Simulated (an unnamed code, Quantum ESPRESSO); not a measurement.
# H-BN-H chair, 1 layer in an electric field, part 4 of 6

Wanted: polarisability and gap of H-BN-H chair, 1 layer against a perpendicular field.

Quantum ESPRESSO 7.5; plane-wave DFT, vdW-DF-cx, GBRV ultrasoft pseudopotentials made under PBE; geometry and cross-check by the unnamed code with PAW datasets.

So far. Step 6 (Self-consistent run: field 0.1 V/Å): The dipole goes from -0.1404 to -0.1293 e Å, 0.1116 e Å per V/Å. Step 7 (Electrostatic potential): The slope in the vacuum is 0.100 eV/Å for an applied 0.10 V/Å, as it should be.

## Step 8: SCF with pw.x: field 0.2 V/Å

Input file f2.in:

```
&control
  prefix = 'f2'
  outdir = './out'
  pseudo_dir = './pseudo'
  calculation = 'scf'
  tprnfor = .true.
  tefield = .true.
  dipfield = .true.
/
&system
  ibrav = 0
  nat = 4
  ntyp = 3
  ecutwfc = 40
  ecutrho = 200
  input_dft = 'vdw-df-cx'
  occupations = 'smearing'
  smearing = 'fd'
  degauss = 0.004
  edir = 3
  emaxpos = 0.97
  eopreg = 0.04
  eamp = 0.00388938
/
&electrons
  conv_thr = 1e-09
  mixing_beta = 0.4
  electron_maxstep = 120
  mixing_mode = 'plain'
  startingpot = 'file'
/
ATOMIC_SPECIES
  H   1.0080  h_pbe_v1.4.uspp.F.UPF
  N   14.0070  n_pbe_v1.2.uspp.F.UPF
  B   10.8100  b_pbe_v1.4.uspp.F.UPF
CELL_PARAMETERS angstrom
  2.59257515293350 0.00000000000000 0.00000000000000
  -1.29628757646675 2.24523594366074 0.00000000000000
  0.00000000000000 0.00000000000000 19.68666666670000
ATOMIC_POSITIONS crystal
  H   0.666666666667 0.333333333333 0.430616446185
  N   0.666666666667 0.333333333333 0.483166682768
  B   0.333333333333 0.666666666667 0.509373097598
  H   0.333333333333 0.666666666667 0.570240319349
K_POINTS automatic
  12 12 1 0 0 0
```

Started as:

```sh
cp -r out/f0.save out/f2.save
OMP_NUM_THREADS=1 mpirun -n 4 pw.x -nk 4 -in f2.in > f2.out
```

What it wrote:

```text
[banner, memory and clock lines left out]
Program PWSCF v.7.5 starts
[...]
number of electrons       =        10.00
     number of Kohn-Sham states=            9
     kinetic-energy cutoff     =      40.0000  Ry
     charge density cutoff     =     200.0000  Ry
[...]
number of k points=    74  Fermi-Dirac smearing, width (Ry)=  0.0040
[...]
Dense  grid:    36719 G-vectors     FFT dimensions: (  24,  24, 180)
[...]
The initial density is read from file :
[...]
negative rho (up, down):  2.657E-04 0.000E+00
[...]
Starting wfcs are   10 randomized atomic wfcs
[...]
negative rho (up, down):  2.592E-04 0.000E+00
[...]
estimated scf accuracy    <       0.00212535 Ry
[...]
negative rho (up, down):  2.601E-04 0.000E+00
[...]
estimated scf accuracy    <       0.00097715 Ry
[...]
negative rho (up, down):  2.600E-04 0.000E+00
[...]
estimated scf accuracy    <       0.00000510 Ry
[...]
negative rho (up, down):  2.600E-04 0.000E+00
[...]
estimated scf accuracy    <       0.00000095 Ry
[...]
negative rho (up, down):  2.601E-04 0.000E+00
[...]
estimated scf accuracy    <       0.00000025 Ry
[...]
negative rho (up, down):  2.601E-04 0.000E+00
[...]
estimated scf accuracy    <       0.00000002 Ry
[...]
negative rho (up, down):  2.601E-04 0.000E+00
[...]
Computed dipole along edir(3) :
        Dipole               -0.2230 Ry au,         -0.5668 Debye
        Dipole field         -0.0036 Ry au,
        E field amplitude [Ha a.u.]:  3.8894E-03
        Potential amp.        0.5366 Ry
        Total length         35.7143 bohr
[...]
the Fermi energy is    -3.1054 ev
!    total energy              =     -29.00848259 Ry
     estimated scf accuracy    <          4.9E-10 Ry
     smearing contrib. (-TS)   =      -0.00000000 Ry
     internal energy E=F+TS    =     -29.00848259 Ry
[...]
one-electron contribution =    -281.34661635 Ry
     hartree contribution      =     142.66917349 Ry
     xc contribution           =      -9.87011886 Ry
     ewald contribution        =     119.53653673 Ry
     electric field correction =       0.00254240 Ry
     convergence has been achieved in   7 iterations
     negative rho (up, down):  2.601E-04 0.000E+00
[...]
Total force =     0.025365     Total SCF correction =     0.000021
[...]
```

Numbers from this step:

```
free energy                          : -394.6805 eV
Fermi energy                         : -3.105 eV
dipole along the normal              : -0.1180 e·Å
valence top, on the run's zero       : -4.144 eV
conduction bottom, on the run's zero : -2.093 eV
gap by band count                    : 2.051 eV
```

The dipole goes from -0.1404 to -0.1180 e Å, 0.1121 e Å per V/Å.

## Step 9: Potential by pp.x

Input file f2.pot.in:

```
&inputpp
  prefix = 'f2'
  outdir = './out'
  filplot = 'f2.pot.dat'
  plot_num = 11
/
```

Started as:

```sh
OMP_NUM_THREADS=1 mpirun -n 4 pp.x -in f2.pot.in > f2.pot.out
```

Read from the output:

* slope of the potential above: 0.2000 eV/Å
* upper vacuum line continued to the top atoms, over the valence top: 8.268 eV
* slope of the potential below: 0.1999 eV/Å
* lower vacuum line continued to the bottom atoms, over the valence top: 4.050 eV

The slope in the vacuum is 0.200 eV/Å for an applied 0.20 V/Å, as it should be.

## Step 10: Band structure: field 0.2 V/Å

Input file f2.bands.in:

```
&control
  prefix = 'f2.bands'
  outdir = './out'
  pseudo_dir = './pseudo'
  calculation = 'bands'
  tefield = .true.
  dipfield = .true.
/
&system
  ibrav = 0
  nat = 4
  ntyp = 3
  ecutwfc = 40
  ecutrho = 200
  input_dft = 'vdw-df-cx'
  occupations = 'smearing'
  smearing = 'fd'
  degauss = 0.004
  edir = 3
  emaxpos = 0.97
  eopreg = 0.04
  eamp = 0.00388938
  nbnd = 11
/
&electrons
  conv_thr = 1e-07
  mixing_beta = 0.4
  electron_maxstep = 120
  mixing_mode = 'local-TF'
/
ATOMIC_SPECIES
  H   1.0080  h_pbe_v1.4.uspp.F.UPF
  N   14.0070  n_pbe_v1.2.uspp.F.UPF
  B   10.8100  b_pbe_v1.4.uspp.F.UPF
CELL_PARAMETERS angstrom
  2.59257515293350 0.00000000000000 0.00000000000000
  -1.29628757646675 2.24523594366074 0.00000000000000
  0.00000000000000 0.00000000000000 19.68666666670000
ATOMIC_POSITIONS crystal
  H   0.666666666667 0.333333333333 0.430616446185
  N   0.666666666667 0.333333333333 0.483166682768
  B   0.333333333333 0.666666666667 0.509373097598
  H   0.333333333333 0.666666666667 0.570240319349
K_POINTS crystal_b
4
  0.0000000000 0.0000000000 0.0000000000 14
  0.5000000000 0.0000000000 0.0000000000 14
  0.3333333333 0.3333333333 0.0000000000 14
  0.0000000000 0.0000000000 0.0000000000 1
```

Started as:

```sh
cp -r out/f2.save out/f2.bands.save
cp out/f2.xml out/f2.bands.xml
OMP_NUM_THREADS=1 mpirun -n 4 pw.x -nk 4 -in f2.bands.in > f2.bands.out
```

What it wrote:

```text
[banner, memory and clock lines left out]
Program PWSCF v.7.5 starts
[citation notice left out]

[...]
bravais-lattice index     =            0
     lattice parameter (alat)  =       4.8993  a.u.
     unit-cell volume          =     773.3251 (a.u.)^3
     number of atoms/cell      =            4
     number of atomic types    =            3
     number of electrons       =        10.00
     number of Kohn-Sham states=           11
     kinetic-energy cutoff     =      40.0000  Ry
     charge density cutoff     =     200.0000  Ry
     Exchange-correlation= VDW-DF-CX
                           (   1   4  27   0   1   0   0)

[...]
PseudoPot. # 1 for H  read from file:
     ./pseudo/h_pbe_v1.4.uspp.F.UPF
     Pseudo is Ultrasoft, Zval =  1.0
     Generated by new atomic code, or converted to UPF format
     Using radial grid of  615 points,  2 beta functions with:
                l(1) =   0
                l(2) =   0
     Q(r) pseudized with  8 coefficients,  rinner =    0.700

     PseudoPot. # 2 for N  read from file:
     ./pseudo/n_pbe_v1.2.uspp.F.UPF
     Pseudo is Ultrasoft + core correction, Zval =  5.0
     Generated by new atomic code, or converted to UPF format
     Using radial grid of  729 points,  4 beta functions with:
                l(1) =   0
                l(2) =   0
                l(3) =   1
                l(4) =   1
     Q(r) pseudized with  8 coefficients,  rinner =    0.900   0.900   0.900

     PseudoPot. # 3 for B  read from file:
     ./pseudo/b_pbe_v1.4.uspp.F.UPF
     Pseudo is Ultrasoft + core correction, Zval =  3.0
     Generated by new atomic code, or converted to UPF format
     Using radial grid of  781 points,  4 beta functions with:
                l(1) =   0
                l(2) =   0
                l(3) =   1
                l(4) =   1
     Q(r) pseudized with  8 coefficients,  rinner =    1.100   1.100   1.100

     atomic species   valence    mass     pseudopotential
     H                 1.00     1.00800     H ( 1.00)
     N                 5.00    14.00700     N ( 1.00)
     B                 3.00    10.81000     B ( 1.00)

     No symmetry found

[...]
number of k points=    43  Fermi-Dirac smearing, width (Ry)=  0.0040
[...]
Dense  grid:    36719 G-vectors     FFT dimensions: (  24,  24, 180)

     Smooth grid:    26249 G-vectors     FFT dimensions: (  20,  20, 150)

     The potential is recalculated from file :
     ./out/f2.bands.save/charge-density

     negative rho (up, down):  2.601E-04 0.000E+00

     %%%%%%%%%%%%%%%%%%%%%%%%%%%%%%%%%%%%%%%%%%%%%%%%%%%%%%%%%%%%%%%%%%%%%%%%
     %                                                                      %
     % You are using vdW-DF, which was implemented by the Thonhauser group. %
     % possible and the two reviews that describe the various versions:     %
     %                                                                      %
     %                                                                      %
     % If you are calculating stress with vdW-DF, please also cite:         %
     %                                                                      %
     %                                                                      %
     %%%%%%%%%%%%%%%%%%%%%%%%%%%%%%%%%%%%%%%%%%%%%%%%%%%%%%%%%%%%%%%%%%%%%%%%

     %%%%%%%%%%%%%%%%%%%%%%%%%%%%%%%%%%%%%%%%%%%%%%%%%%%%%%%%%%%%%%%%%%%%%%%%
     %                                                                      %
     %  vdW-DF NEWS:                                                        %
     %                                                                      %
     %  * vdW-DF3 is now available. DOI: 10.1021/acs.jctc.0c00471           %
     %    use with input_dft = 'vdW-DF3-opt1' or 'vdW-DF3-opt2'             %
     %                                                                      %
     %  * Unscreened and range-separated hybrid vdW-DF-cx functionals       %
     %    DOI: 10.1063/1.4986522 and 10.1088/1361-648X/ac2ad2               %
     %    use with input_dft = 'vdW-DF-cx0'    and 'vdW-DF-ahcx'            %
     %  * Unscreened and range-separated hybrid vdW-DF2-b86r functionals    %
     %    DOI: 10.1063/1.4986522 and DOI: 10.1103/PhysRevX.12.041003        %
     %    use with input_dft = 'vdW-DF2-br0' and 'vdW-DF2-ahbr'             %
     %                                                                      %
     %%%%%%%%%%%%%%%%%%%%%%%%%%%%%%%%%%%%%%%%%%%%%%%%%%%%%%%%%%%%%%%%%%%%%%%%

     Adding external electric field

     Computed dipole along edir(3) :
        Dipole               -0.2230 Ry au,         -0.5668 Debye
        Dipole field         -0.0036 Ry au,

        E field amplitude [Ha a.u.]:  3.8894E-03
        Potential amp.        0.5366 Ry
        Total length         35.7143 bohr

     Starting wfcs are   10 randomized atomic wfcs +    1 random wfcs

     Band Structure Calculation
     Davidson diagonalization with overlap

     ethr =  1.00E-09,  avg # of iterations = 48.3

     End of band structure calculation

          k = 0.0000 0.0000 0.0000 (  3267 PWs)   bands (ev):

   -21.5771 -12.3079  -5.7531  -4.1439  -4.1439  -2.0927  -1.1813   0.6041
     2.7786   3.5684   4.9637

          k = 0.0357 0.0206 0.0000 (  3251 PWs)   bands (ev):

   -21.5538 -12.2856  -5.7363  -4.2631  -4.1835  -2.0578  -1.1465   0.6380
     2.8145   3.5974   5.0017

[...]
```

Band numbers count within the set of bands kept for display. Electronic bands along the path, in eV, zero at the highest filled level of the SCF mesh; v1 is the highest filled band, c1 the lowest empty one:

| point | v4 | v3 | v2 | v1 | c1 | c2 | c3 | c4 |
| --- | --- | --- | --- | --- | --- | --- | --- | --- |
| Γ | -8.16 | -1.61 | 0.00 | 0.00 | 2.05 | 2.96 | 4.75 | 6.92 |
| M | -7.72 | -5.49 | -2.32 | -0.60 | 7.39 | 8.54 | 9.29 | 9.99 |
| K | -6.46 | -5.85 | -5.04 | -0.38 | 8.88 | 9.31 | 10.81 | 11.76 |
| Γ | -8.16 | -1.61 | 0.00 | 0.00 | 2.05 | 2.96 | 4.75 | 6.92 |

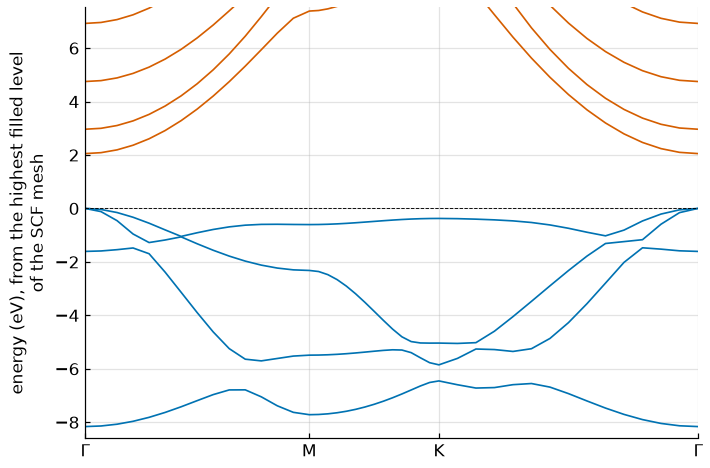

Electronic bands along the path; lines of filled and empty bands in two colours.

Upper empty bands that drop with the field can be states of the vacuum, held by the sawtooth; they depend on the cell's width.

Along this path the valence top lies at Γ and the conduction bottom at Γ.

## Step 11: Self-consistent run: field -0.2 V/Å

f3.in is the input of step 8 with these lines changed:

```diff
@@ -1,3 +1,3 @@
 &control
-  prefix = 'f2'
+  prefix = 'f3'
   outdir = './out'
@@ -22,3 +22,3 @@
   eopreg = 0.04
-  eamp = 0.00388938
+  eamp = -0.00388938
 /
```

Started as:

```sh
cp -r out/f0.save out/f3.save
OMP_NUM_THREADS=1 mpirun -n 4 pw.x -nk 4 -in f3.in > f3.out
```

What it wrote:

```text
[banner, memory and clock lines left out]
Program PWSCF v.7.5 starts
[...]
number of electrons       =        10.00
     number of Kohn-Sham states=            9
     kinetic-energy cutoff     =      40.0000  Ry
     charge density cutoff     =     200.0000  Ry
[...]
number of k points=    74  Fermi-Dirac smearing, width (Ry)=  0.0040
[...]
Dense  grid:    36719 G-vectors     FFT dimensions: (  24,  24, 180)
[...]
The initial density is read from file :
[...]
negative rho (up, down):  2.657E-04 0.000E+00
[...]
Starting wfcs are   10 randomized atomic wfcs
[...]
negative rho (up, down):  2.675E-04 0.000E+00
[...]
estimated scf accuracy    <       0.00184156 Ry
[...]
negative rho (up, down):  2.676E-04 0.000E+00
[...]
estimated scf accuracy    <       0.00068284 Ry
[...]
negative rho (up, down):  2.685E-04 0.000E+00
[...]
estimated scf accuracy    <       0.00000272 Ry
[...]
negative rho (up, down):  2.690E-04 0.000E+00
[...]
estimated scf accuracy    <       0.00000053 Ry
[...]
negative rho (up, down):  2.695E-04 0.000E+00
[...]
estimated scf accuracy    <       0.00000009 Ry
[...]
negative rho (up, down):  2.697E-04 0.000E+00
[...]
estimated scf accuracy    <          7.2E-09 Ry
[...]
negative rho (up, down):  2.697E-04 0.000E+00
[...]
estimated scf accuracy    <          2.2E-09 Ry
[...]
negative rho (up, down):  2.697E-04 0.000E+00
[...]
Computed dipole along edir(3) :
        Dipole               -0.3071 Ry au,         -0.7805 Debye
        Dipole field         -0.0050 Ry au,
        E field amplitude [Ha a.u.]: -3.8894E-03
        Potential amp.        0.0786 Ry
        Total length         35.7143 bohr
[...]
the Fermi energy is    -2.9514 ev
!    total energy              =     -29.01260761 Ry
     estimated scf accuracy    <          1.7E-10 Ry
     smearing contrib. (-TS)   =      -0.00000000 Ry
     internal energy E=F+TS    =     -29.01260761 Ry
[...]
one-electron contribution =    -281.35220551 Ry
     hartree contribution      =     142.67578939 Ry
     xc contribution           =      -9.87187185 Ry
     ewald contribution        =     119.53653673 Ry
     electric field correction =      -0.00085637 Ry
     convergence has been achieved in   8 iterations
     negative rho (up, down):  2.697E-04 0.000E+00
[...]
Total force =     0.024055     Total SCF correction =     0.000056
[...]
```

Read from the output:

```
free energy                          : -394.7366 eV
Fermi energy                         : -2.951 eV
dipole along the normal              : -0.1625 e·Å
valence top, on the run's zero       : -4.154 eV
conduction bottom, on the run's zero : -1.305 eV
gap by band count                    : 2.849 eV
```

The dipole goes from -0.1404 to -0.1625 e Å, 0.1103 e Å per V/Å.

## Step 12: Potential by pp.x

Input file f3.pot.in:

```
&inputpp
  prefix = 'f3'
  outdir = './out'
  filplot = 'f3.pot.dat'
  plot_num = 11
/
```

Started as:

```sh
OMP_NUM_THREADS=1 mpirun -n 4 pp.x -in f3.pot.in > f3.pot.out
```

Read from the output:

```
slope of the potential above                                          : -0.2000 eV/Å
upper vacuum line continued to the top atoms, over the valence top    : 8.342 eV
slope of the potential below                                          : -0.2000 eV/Å
lower vacuum line continued to the bottom atoms, over the valence top : 3.840 eV
```

The slope in the vacuum is -0.200 eV/Å for an applied -0.20 V/Å, as it should be.

Each curve counts from the valence top of its own run.

The runs together. Table of potential energy by z:

| z (Å) | potential at 0 V/Å (eV) | potential at 0.1 V/Å (eV) | potential at 0.2 V/Å (eV) | potential at -0.2 V/Å (eV) |
| --- | --- | --- | --- | --- |
| 0.0 | 5.03 | 4.64 | 4.26 | 5.81 |
| 2.5 | 3.94 | 3.40 | 2.85 | 5.04 |
| 5.0 | 3.94 | 3.64 | 3.35 | 4.54 |
| 7.5 | 3.62 | 3.56 | 3.50 | 3.75 |
| 10.0 | -12.8 | -12.8 | -12.8 | -12.8 |
| 12.5 | 8.20 | 8.32 | 8.43 | 7.98 |
| 15.0 | 8.30 | 8.66 | 9.02 | 7.59 |
| 17.5 | 8.30 | 8.91 | 9.52 | 7.09 |

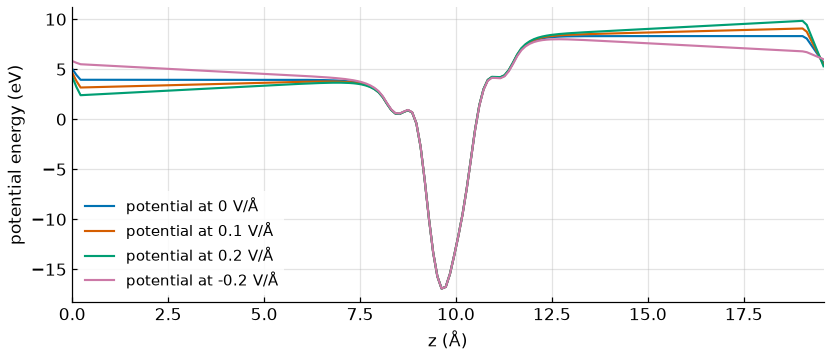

Potential energy, plotted against z.

[end of part 4 of 6]

[Logs are printed without paths, hosts, clocks, repeated set-up lines and the standing remarks that a program may print on its own settings, such as how far it seeks lower states.]

[Hosts, paths, dates, database ids (printed as entryN), source tags and the programs' standing remarks are cut or masked in the printed files.]

[Maps of the electrostatic potential energy from the unnamed code leave out the sawtooth potential of an applied field or a dipole correction, so their vacuum need not be flat; planar profiles and work functions include it.]
